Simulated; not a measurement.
# EuP3: which magnetic order is lowest

Aim: find out whether EuP3 carries moments, and which collinear order costs least.

Program: an electronic-structure code. Level of theory: LDA with U = 7.8 eV on Eu f; plane-wave spin-polarised DFT, collinear, default PAW files, self-consistent single point. Results are calculated unless marked as measured.

## 1. The starting structure

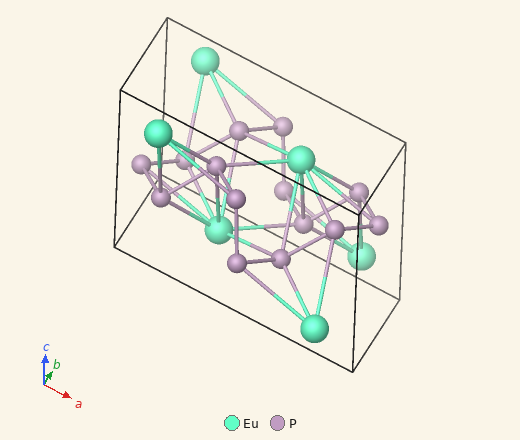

Start, viewed slightly off an axis; europium green, phosphorus pink. This picture shows the conventional cell, with its axes. Some periodic images of atoms are drawn too.

## 2. Order 1, typed as ferro ++

The first start has every moment pointing the same way.

input.yaml reads:

```yaml
crystal:
  lattice:
    - [4.4780938477, -3.62029301, 0.0]
    - [4.4780938477, 3.62029301, 0.0]
    - [-2.1660159841, 0.0, 5.1374208114]
  atoms:
    - { symbol: Eu, position: [0.83700755, 0.83700755, 0.14724411], spin: 7.0 }
    - { symbol: Eu, position: [0.16299245, 0.16299245, 0.85275589], spin: 7.0 }
    - { symbol: P, position: [0.61791313, 0.10184328, 0.68387863] }
    - { symbol: P, position: [0.10184328, 0.61791313, 0.68387863] }
    - { symbol: P, position: [0.38208687, 0.89815672, 0.31612137] }
    - { symbol: P, position: [0.89815672, 0.38208687, 0.31612137] }
    - { symbol: P, position: [0.49282662, 0.49282662, 0.69839662] }
    - { symbol: P, position: [0.50717338, 0.50717338, 0.30160338] }
magnetization:
  spin_polarized: true
kpoints:
  mp_grid: { grid: [8, 8, 10] }
hamiltonian:
  xc: lda
  hubbard:
    sites: [{ species: Eu, l: f, u_eff: 7.8 }]
    projectors: ortho-atomic
scf:
  occupations: { method: fermi_dirac, width: 0.1 }
checkpoint:
  write: ground.run
  compress: false
  write_wavefunctions: false
  write_every: 100000
```

The run is started by

```bash
$ dft run input.yaml --threads 4 --pin off --max-ram 8192MiB --backend cpu --events-out ev --progress --plain --runs-dir out
```

Numbers of over 12 decimals in the logs are rounded to 6 here.

Output:

```text
Engine: dft, aarch64-unknown-linux-gnu
Pseudopotentials: kind: paw
Pseudopotential: Eu, paw, valence charge 17, recommended cutoff 420 eV (normal), Eu.paw
Pseudopotential: P, paw, valence charge 5, recommended cutoff 420 eV (normal), P.paw
Functional definition: SPW92
  exchange = slater_x
  correlation = pw_c
Crystal: 8 atoms, lattice volume = 166.576 Å³
Basis set: ecut = 420 eV, 3265 PW (Γ)
Bands: 52, of which v1, the nominal top of the filled ones, is band 32 counted from 1 (31 counted from 0)
Symmetry: 4 space group operations
Space group: C2/m (ITA 12), of the structure as read, at distance tolerance 5.5e-5 Å
Magnetic group: BNS 12.58 (UNI 65), of the structure as read, at distance tolerance 5.5e-5 Å
k-points: 186 of 640
Non-local potential: Eu, projectors of the file, l = 0: 3, l = 1: 2, l = 2: 2, l = 3: 3
Non-local potential: P, projectors of the file, l = 0: 2, l = 1: 2, l = 2: 2
PAW form: soft (Blöchl's): semilocal exchange-correlation on the pseudo side does not see the compensation charge
PAW frozen core: Eu, regenerated for the run's functional, and the local potential with it (the file was generated under x = pbe(κ = 0.804, μ = 0.219515), c = pbe(β = 0.066725))
PAW frozen core: P, regenerated for the run's functional, and the local potential with it (the file was generated under x = pbe(κ = 0.804, μ = 0.219515), c = pbe(β = 0.066725))
PAW one-centre angular grid: Eu, 590 points (default); XC on 64 Gauss nodes
PAW one-centre angular grid: P, 110 points (default); XC on 64 Gauss nodes
Initial density: superposition of atomic densities (chi_scale 0.1, normalization cell)
Initial wavefunctions: pseudopotential atomic-orbital guess
Functional: x = slater, c = lda
SCF iter   1: F=—  HF=-21488.878645 eV  |F-HF|=—  |Δ(HF+E_count)|=         —  Δρ=5.26e-2 (↑5.26e-2 ↓2.99e-2)  dr2=6.43e0  dr2_m=1.21e0  M=14.000 μB ∫|m|=14.184 μB  β_m=0.30  ethr=3.10e-3  ⟨swp⟩=7.5  Hψ=102863  notcnv=0  defer=1078
preconditioner: auto → Kerker (q_TF=auto, 2.326 Å⁻¹)  [metal: Δε(μ)=0.011 eV  Ē_g=12.762 eV  σ=0.100 eV  W_gap=0.03  n_scr=40 (ndim 8)  ℏωp=22.3 eV  f_vac=0.000  D(μ)=0.62/eV (n_scr^D=0)]
spin=Collinear: Kerker preconditioning applied to the charge; magnetization (m = ρ↑ − ρ↓) channel mixes plain (no charge-response kernel on spin).
SCF iter   2: F=—  HF=-21490.244070 eV  |F-HF|=—  |Δ(HF+E_count)|=    1.37e0  Δρ=3.23e-2 (↑3.23e-2 ↓2.08e-2)  dr2=2.86e0  dr2_m=4.90e-1  M=14.007 μB ∫|m|=14.208 μB  β_m=0.47  ethr=3.10e-3  ⟨swp⟩=3.4  Hψ=45076  notcnv=0  defer=3
SCF iter   3: F=—  HF=-21491.977715 eV  |F-HF|=—  |Δ(HF+E_count)|=    1.73e0  Δρ=1.23e-2 (↑1.23e-2 ↓7.68e-3)  dr2=6.95e-1  dr2_m=4.82e-2  M=14.029 μB ∫|m|=14.294 μB  β_m=0.65  ethr=3.10e-3  ⟨swp⟩=7.5  Hψ=68025  notcnv=0  defer=81
SCF iter   4: F=—  HF=-21492.075926 eV  |F-HF|=—  |Δ(HF+E_count)|=   9.82e-2  Δρ=3.09e-3 (↑3.09e-3 ↓2.42e-3)  dr2=4.11e-2  dr2_m=4.49e-3  M=14.029 μB ∫|m|=14.316 μB  β_m=0.81  ethr=1.09e-3  ⟨swp⟩=7.5  Hψ=60591  notcnv=0  defer=360
SCF iter   5: F=—  HF=-21492.142222 eV  |F-HF|=—  |Δ(HF+E_count)|=   6.63e-2  Δρ=1.33e-3 (↑1.33e-3 ↓8.23e-4)  dr2=8.41e-3  dr2_m=4.18e-4  M=14.020 μB ∫|m|=14.289 μB  β_m=0.90  ethr=6.42e-5  ⟨swp⟩=3.5  Hψ=33341  notcnv=0  defer=132
SCF iter   6: F=—  HF=-21492.147917 eV  |F-HF|=—  |Δ(HF+E_count)|=   5.70e-3  Δρ=1.60e-4 (↑1.60e-4 ↓1.60e-4)  dr2=2.77e-4  dr2_m=1.36e-6  M=14.018 μB ∫|m|=14.282 μB  β_m=0.95  ethr=1.31e-5  ⟨swp⟩=2.6  Hψ=36072  notcnv=0  defer=62
SCF iter   7: F=—  HF=-21492.148923 eV  |F-HF|=—  |Δ(HF+E_count)|=   1.01e-3  Δρ=4.13e-4 (↑4.13e-4 ↓5.52e-5)  dr2=3.05e-4  dr2_m=6.56e-5  M=14.016 μB ∫|m|=14.277 μB  β_m=0.95  ethr=4.33e-7  ⟨swp⟩=2.3  Hψ=33362  notcnv=0  defer=36
Initial density: handed on by an earlier stage of this run
iter 1 solved again at ethr=6.41e-7 eV; its pass at ethr=1.56e-6 eV (dr2=4.10e-4 eV) is discarded
SCF iter   1: F=—  HF=-21492.148981 eV  |F-HF|=—  |Δ(HF+E_count)|=         —  Δρ=5.36e-4 (↑5.36e-4 ↓5.53e-5)  dr2=4.96e-4  dr2_m=1.11e-4  M=14.016 μB ∫|m|=14.276 μB  ethr=6.41e-7  ⟨swp⟩=3.8  Hψ=198587  notcnv=0  defer=4
iteration 1: the SCF starts in the orbital order of the open f shells that the search before it chose, by its bands or by converging an SCF in each of two, with that order's moments; no other order was found more than 0.2 meV higher (one found slightly lower counts as degenerate)
preconditioner: auto → Kerker (q_TF=auto, 2.326 Å⁻¹)  [metal: Δε(μ)=0.003 eV  Ē_g=12.199 eV  σ=0.100 eV  W_gap=0.01  n_scr=40 (ndim 8)  ℏωp=22.3 eV  f_vac=0.000  D(μ)=0.73/eV (n_scr^D=0)]
spin=Collinear: Kerker preconditioning applied to the charge; magnetization (m = ρ↑ − ρ↓) channel mixes plain (no charge-response kernel on spin).
SCF iter   2: F=—  HF=-21492.149632 eV  |F-HF|=—  |Δ(HF+E_count)|=         —  Δρ=7.49e-4 (↑7.49e-4 ↓1.97e-4)  dr2=1.60e-3  dr2_m=1.41e-4  M=14.017 μB ∫|m|=14.280 μB  β_m=0.30  ethr=6.41e-7  ⟨swp⟩=3.3  Hψ=39575  notcnv=0  defer=3
Mixer restart at iter 2: flushing history
SCF iter   3: F=—  HF=-21492.149049 eV  |F-HF|=—  |Δ(HF+E_count)|=   5.83e-4  Δρ=2.48e-4 (↑2.48e-4 ↓1.24e-4)  dr2=3.86e-4  dr2_m=8.06e-6  M=14.017 μB ∫|m|=14.279 μB  β_m=0.36  ethr=6.41e-7  ⟨swp⟩=2.4  Hψ=36767  notcnv=0  defer=22
SCF iter   4: F=—  HF=-21492.148949 eV  |F-HF|=—  |Δ(HF+E_count)|=   9.96e-5  Δρ=7.14e-5 (↑5.58e-5 ↓7.14e-5)  dr2=8.35e-5  dr2_m=5.33e-7  M=14.017 μB ∫|m|=14.278 μB  β_m=0.68  ethr=6.02e-7  ⟨swp⟩=1.5  Hψ=22796  notcnv=0  defer=31
SCF iter   5: F=—  HF=-21492.148919 eV  |F-HF|=—  |Δ(HF+E_count)|=   2.98e-5  Δρ=3.05e-5 (↑3.05e-5 ↓1.71e-5)  dr2=2.94e-6  dr2_m=2.54e-7  M=14.016 μB ∫|m|=14.277 μB  β_m=0.84  ethr=1.31e-7  ⟨swp⟩=2.2  Hψ=31117  notcnv=0  defer=32
SCF iter   6: F=—  HF=-21492.148919 eV  |F-HF|=—  |Δ(HF+E_count)|=   9.95e-8  Δρ=3.91e-6 (↑3.91e-6 ↓3.66e-6)  dr2=2.15e-7  dr2_m=2.39e-9  M=14.016 μB ∫|m|=14.277 μB  β_m=0.85  ethr=4.60e-9  ⟨swp⟩=2.5  Hψ=32440  notcnv=0  defer=32
SCF iter   7: F=-21492.148919 eV  HF=-21492.148919 eV  |F-HF|=1.62e-9  |Δ(HF+E_count)|=   5.78e-8  Δρ=1.38e-6 (↑1.38e-6 ↓1.29e-6)  dr2=1.47e-8  dr2_m=1.79e-10  M=14.016 μB ∫|m|=14.277 μB  ethr=1.56e-10  ⟨swp⟩=9.2  Hψ=97840  notcnv=0
SCF 1 converged in 7 iterations: F = -21492.148919 eV  dr2 = 1.47e-8
  greatest PAW one-centre occupation: 1.000 electrons in one spin orbital (limit 2), on the Eu atom at site 1 (counted from 0), in its partial waves of l = 0
SCF converged after 14 iterations (7 of them in the search for the orbital order of the open f shells)
Magnetization: 14.0163 μB (39.0082 up, 24.9918 down)
Absolute magnetization: 14.2773 μB (∫|ρ↑−ρ↓|, with the PAW one-centre terms)
Spin contamination: 0.0520 ħ² per cell (⟨S²⟩ above its minimum at these occupations)
Per-site moments (μB) at R_I (Å): [(6.870282, 1.222043), (6.870282, 1.222043), (-0.019343, 0.907509), (-0.019343, 0.907509), (-0.019343, 0.907509), (-0.019343, 0.907509), (-0.00624872, 0.907509), (-0.00624872, 0.907509)]
Free energy (F): -21492.148919 eV
Harris-Foulkes:  -21492.148919 eV  (|F-HF|=1.62e-9)
Internal energy: -21492.123952 eV  (E = F + TS)
E sigma→0 (E₀):  -21492.136436 eV
Entropy (-TS):   -0.024967 eV (-3.121 meV/atom)
Fermi energy:    9.906910 eV
--- Per-component energies (eV) ---
  E_band       = 16.883815
  E_kinetic    = 1127.584318
  E_local      = -4649.102017  (includes V_loc(G=0)·N_el)
  E_nonlocal   = 1186.176274
  E_hartree    = 1845.695346
  E_xc         = -719.212508
  E_vxc        = -771.383860  (∫ρ·V_xc dr)
  E_hubbard    = 0.476210  (on-site DFT+U / exact-exchange correction)
  E_vhub       = -53.335634  (the Hubbard potential's part of the band-sum identity)
  E_paw        = -15625.998155  (= ΣΔE_a)
  E_vpaw       = -514.443573  (= ΣTr[D̂ρ^β])
  E_aug_tail   = 0.000018  (compensation charges beyond the density's cutoff)
  E_ewald      = -4660.717324
  E_core_change = 2.973886  (= ΣΔE_core)
  E_smearing   = -0.024967  (= −TS)
  E_closure    = 0.000000  (closes the sum)
  Σ components = -21492.148919   (vs F -21492.148919, Δ=0.00e0)
--- Band table (eV; the first three rows and the last of 372) ---
  k-point 0 ↑: bands = [... 28 lower, 7.2949, 7.3091, 7.3143, 7.3372, 7.3508, 7.5381, 7.7365, 7.9773, ... 16 higher]
  k-point 1 ↑: bands = [... 28 lower, 7.3003, 7.3092, 7.3140, 7.3307, 7.3478, 7.5138, 7.6696, 7.9482, ... 16 higher]
  k-point 2 ↑: bands = [... 28 lower, 7.2958, 7.3029, 7.3150, 7.3331, 7.3416, 7.4631, 7.5653, 7.8999, ... 16 higher]
  k-point 185 ↓: bands = [... 28 lower, 11.8435, 12.0122, 12.2827, 12.4631, 13.0178, 13.2516, 13.5123, 14.1185, ... 16 higher]
Occupation matrices written to <dir>
```

Elapsed: 3.4 min, on 4 threads of Arm Neoverse V1, shared host; peak memory 2.5 GiB; 12 min of CPU time.

Site moment by atom:

| atom | site moment (μB) |
| --- | --- |
| Eu1 | 6.87 |
| Eu2 | 6.87 |
| P3 | -0.02 |
| P4 | -0.02 |
| P5 | -0.02 |
| P6 | -0.02 |
| P7 | -0.01 |
| P8 | -0.01 |

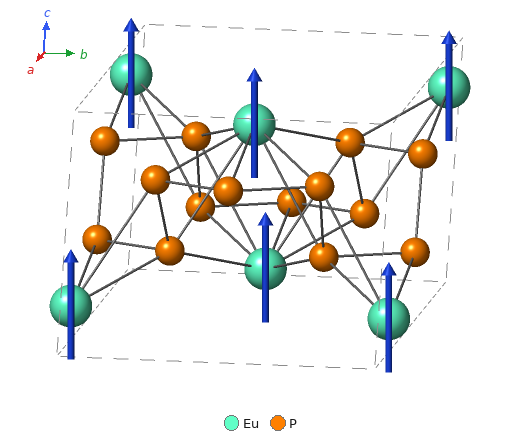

Site moment as arrows, the longest 6.87 μB. Up and down stand for the sign. Arrows give size and sign along the axis of quantisation, drawn up and down the page. Some periodic images of atoms are drawn too.

The run ends ferromagnetic, with moments up to 6.87 μB.

## 3. Start 2: antiferro +−

Opposed moments come next; the k mesh has the same density, so that energies compare.

Edit input.yaml of step 2 so:

```diff
@@ -7,3 +7,3 @@
     - { symbol: Eu, position: [0.83700755, 0.83700755, 0.14724411], spin: 7.0 }
-    - { symbol: Eu, position: [0.16299245, 0.16299245, 0.85275589], spin: 7.0 }
+    - { symbol: Eu, position: [0.16299245, 0.16299245, 0.85275589], spin: -7.0 }
     - { symbol: P, position: [0.61791313, 0.10184328, 0.68387863] }
@@ -30 +30,6 @@
   write_every: 100000
+output:
+  write_density: true
+  write_potential: true
+  elf: true
+  volumetric_format: npy
```

Output:

```text
[...]
Crystal: 8 atoms, lattice volume = 166.576 Å³
Basis set: ecut = 420 eV, 3265 PW (Γ)
Bands: 52, of which v1, the nominal top of the filled ones, is band 32 counted from 1 (31 counted from 0)
Symmetry: 2 space group operations
[...]
k-points: 186 of 640 (time reversal used)
[...]
Starting magnetic order: antiferromagnet; an inversion exchanges its spin sublattices: spin-degenerate at every k-point
[...]
SCF iter   1: F=—  HF=-21488.893311 eV  |F-HF|=—  |Δ(HF+E_count)|=         —  Δρ=4.26e-2 (↑4.26e-2 ↓4.26e-2)  dr2=6.41e0  dr2_m=1.20e0  M=-0.000 μB ∫|m|=14.101 μB  β_m=0.30  ethr=3.10e-3  ⟨swp⟩=8.1  Hψ=105058  notcnv=0  defer=733
[...]
SCF iter   8: F=-21492.143462 eV  HF=-21492.143463 eV  |F-HF|=1.09e-8  |Δ(HF+E_count)|=   4.35e-8  Δρ=1.98e-6 (↑1.82e-6 ↓1.98e-6)  dr2=2.71e-8  dr2_m=9.45e-10  M=-0.000 μB ∫|m|=14.203 μB  ethr=1.56e-10  ⟨swp⟩=6.6  Hψ=86269  notcnv=0
SCF 1 converged in 8 iterations: F = -21492.143462 eV  dr2 = 2.71e-8
[...]
SCF converged after 15 iterations (7 of them in the search for the orbital order of the open f shells)
Magnetization: -0.0000 μB (32.0000 up, 32.0000 down)
Absolute magnetization: 14.2037 μB (∫|ρ↑−ρ↓|, with the PAW one-centre terms)
[...]
Per-site moments (μB) at R_I (Å): [(6.869999, 1.222043), (-6.870008, 1.222043), (0.00369606, 0.907509), (0.00369606, 0.907509), (-0.00369588, 0.907509), (-0.00369588, 0.907509), (-0.00465583, 0.907509), (0.00465616, 0.907509)]
Free energy (F): -21492.143462 eV
[...]
Internal energy: -21492.118276 eV  (E = F + TS)
E sigma→0 (E₀):  -21492.130869 eV
Entropy (-TS):   -0.025186 eV (-3.148 meV/atom)
Fermi energy:    9.916599 eV
[...]
--- Band table (eV; the first three rows and the last of 372) ---
  k-point 0 ↑: bands = [... 28 lower, 8.0100, 8.0770, 8.6101, 9.7567, 10.1037, 10.7102, 11.3100, 12.4004, ... 16 higher]
  k-point 1 ↑: bands = [... 28 lower, 7.9382, 8.0721, 8.5572, 9.8137, 10.0984, 10.9880, 11.3689, 12.0406, ... 16 higher]
  k-point 2 ↑: bands = [... 28 lower, 7.8327, 8.0341, 8.4471, 9.9778, 10.1006, 11.3821, 11.6357, 11.6565, ... 16 higher]
  k-point 185 ↓: bands = [... 28 lower, 7.7148, 8.0046, 8.3219, 8.7477, 10.4349, 10.6197, 11.2885, 11.7068, ... 16 higher]
Occupation matrices written to <dir>
```

Elapsed: 4.7 min, on 4 threads; peak memory 2.8 GiB.

Site moment by atom:

| atom | site moment (μB) |
| --- | --- |
| Eu1 | 6.87 |
| Eu2 | -6.87 |
| P3 | 0.00 |
| P4 | 0.00 |
| P5 | 0.00 |
| P6 | 0.00 |
| P7 | 0.00 |
| P8 | 0.00 |

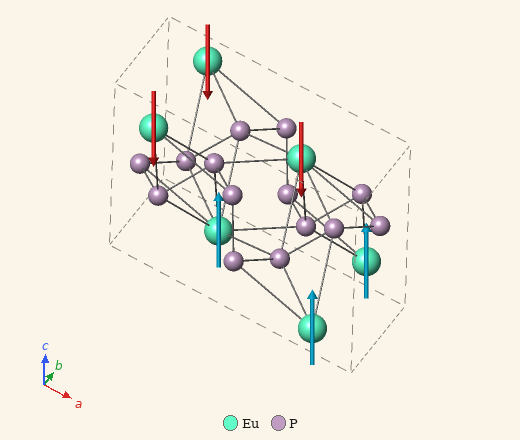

Site moment as arrows, the longest 6.87 μB. Up and down stand for the sign. Arrows give size and sign along the axis of quantisation, drawn up and down the page. The two directions have two colours. Some periodic images of atoms are drawn too.

The run ends antiferromagnetic, with moments up to 6.87 μB, 0.682 meV an atom above the first run in free energy.

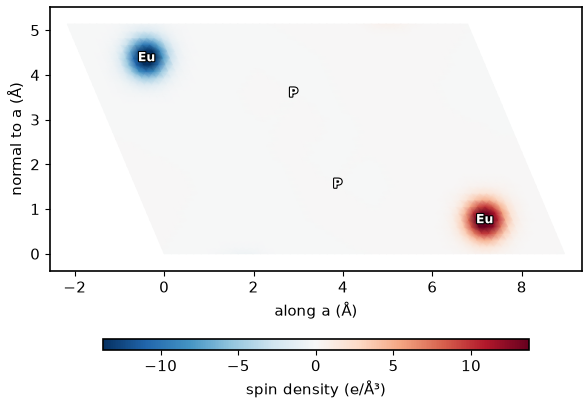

Spin density in the ac plane of the conventional cell at fractional y = 0.000, with atoms of Eu and P within 0.2 Å of it.

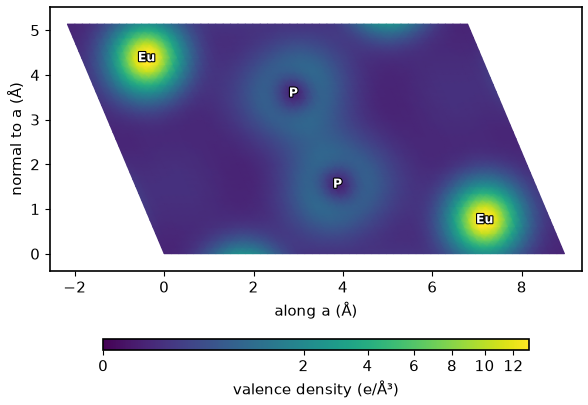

Valence density in the ac plane of the conventional cell at fractional y = 0.000, with atoms of Eu and P within 0.2 Å of it. It is the smooth field of the valence electrons, not physical close to the nuclei. The colour scale is stretched toward low values.

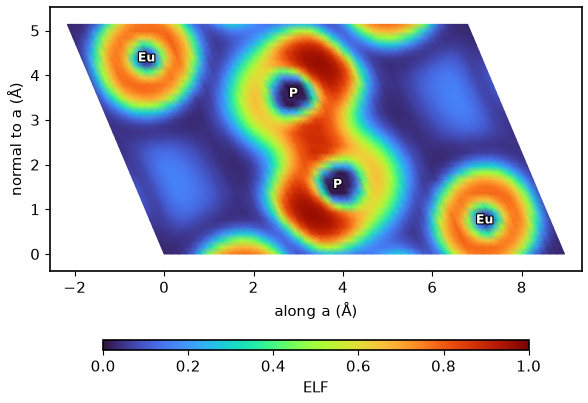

ELF in the ac plane of the conventional cell at fractional y = 0.000, with atoms of Eu and P within 0.2 Å of it. It is the smooth field of the valence electrons, not physical close to the nuclei.

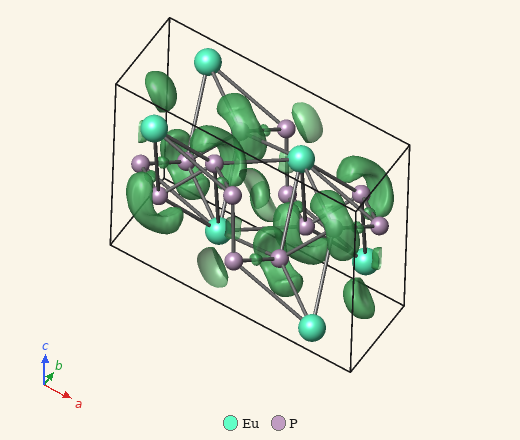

Surface of ELF = 0.85.

## 4. Start 3: antiferro q=(0,1/2,0) +−+−

Wavevectors q are in fractions of the reciprocal vectors of the first cell as typed.

The cell is doubled to 16 atoms to hold this order.

input.yaml reads:

```yaml
crystal:
  lattice:
    - [4.4780938477, -3.62029301, 0.0]
    - [8.9561876954, 7.24058602, 0.0]
    - [-2.1660159841, 0.0, 5.1374208114]
  atoms:
    - { symbol: Eu, position: [0.83700755, 0.418503775, 0.14724411], spin: 7.0 }
    - { symbol: Eu, position: [0.83700755, 0.918503775, 0.14724411], spin: -7.0 }
    - { symbol: Eu, position: [0.16299245, 0.081496225, 0.85275589], spin: 7.0 }
    - { symbol: Eu, position: [0.16299245, 0.581496225, 0.85275589], spin: -7.0 }
    - { symbol: P, position: [0.61791313, 0.05092164, 0.68387863] }
    - { symbol: P, position: [0.61791313, 0.55092164, 0.68387863] }
    - { symbol: P, position: [0.10184328, 0.308956565, 0.68387863] }
    - { symbol: P, position: [0.10184328, 0.808956565, 0.68387863] }
    - { symbol: P, position: [0.38208687, 0.44907836, 0.31612137] }
    - { symbol: P, position: [0.38208687, 0.94907836, 0.31612137] }
    - { symbol: P, position: [0.89815672, 0.191043435, 0.31612137] }
    - { symbol: P, position: [0.89815672, 0.691043435, 0.31612137] }
    - { symbol: P, position: [0.49282662, 0.24641331, 0.69839662] }
    - { symbol: P, position: [0.49282662, 0.74641331, 0.69839662] }
    - { symbol: P, position: [0.50717338, 0.25358669, 0.30160338] }
    - { symbol: P, position: [0.50717338, 0.75358669, 0.30160338] }
magnetization:
  spin_polarized: true
kpoints:
  mp_grid: { grid: [8, 4, 10] }
hamiltonian:
  xc: lda
  hubbard:
    sites: [{ species: Eu, l: f, u_eff: 7.8 }]
    projectors: ortho-atomic
scf:
  occupations: { method: fermi_dirac, width: 0.1 }
checkpoint:
  write: ground.run
  compress: false
  write_wavefunctions: false
  write_every: 100000
```

Output:

```text
Engine: dft, aarch64-unknown-linux-gnu
Pseudopotentials: kind: paw
Pseudopotential: Eu, paw, valence charge 17, recommended cutoff 420 eV (normal), Eu.paw
Pseudopotential: P, paw, valence charge 5, recommended cutoff 420 eV (normal), P.paw
Functional definition: SPW92
  exchange = slater_x
  correlation = pw_c
Crystal: 16 atoms, lattice volume = 333.152 Å³
Basis set: ecut = 420 eV, 6531 PW (Γ)
Bands: 100, of which v1, the nominal top of the filled ones, is band 64 counted from 1 (63 counted from 0)
Symmetry: 2 space group operations
[...]
SCF iter   6: F=—  HF=-42984.284048 eV  |F-HF|=—  |Δ(HF+E_count)|=   2.06e-2  Δρ=2.19e-4 (↑2.11e-4 ↓2.19e-4)  dr2=8.47e-4  dr2_m=2.67e-5  M=0.000 μB ∫|m|=28.439 μB  β_m=0.94  ethr=1.46e-5  ⟨swp⟩=2.8  Hψ=58737  notcnv=0  defer=67
SCF iter   7: F=—  HF=-42984.288771 eV  |F-HF|=—  |Δ(HF+E_count)|=   4.72e-3  Δρ=5.12e-4 (↑5.12e-4 ↓4.84e-4)  dr2=1.71e-3  dr2_m=3.78e-4  M=-0.000 μB ∫|m|=28.421 μB  β_m=0.94  ethr=6.61e-7  ⟨swp⟩=2.2  Hψ=56219  notcnv=0  defer=23
Initial density: handed on by an earlier stage of this run
```

It took 6.5 min on 4 threads; peak memory 6.9 GiB.

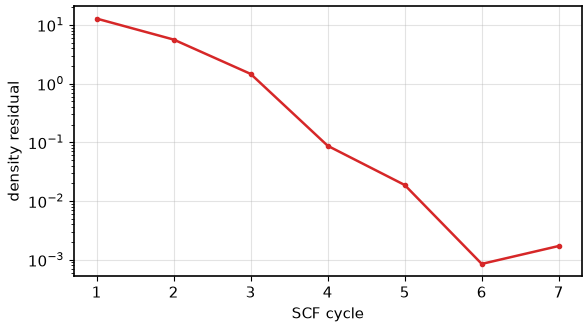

Residual by cycle in this run.

The run was cut off at its time limit.

After 7 cycles the residual stands at 0.0017.

(Continued in part 2 of 2.)

[Logs and program files are shortened in this print: banners, set-up blocks, solver, clock and traceback lines can be left out without a mark of their own.]

[Logs are printed without paths, hosts, clocks, repeated set-up lines and the standing remarks that a program may print on its own settings, such as how far it seeks lower states.]

[Hosts, paths, dates, database ids (printed as entryN), source tags and the programs' standing remarks are cut or masked in the printed files.]

[Where a cell is said to come from a database of computed structures, the database is the Materials Project.]
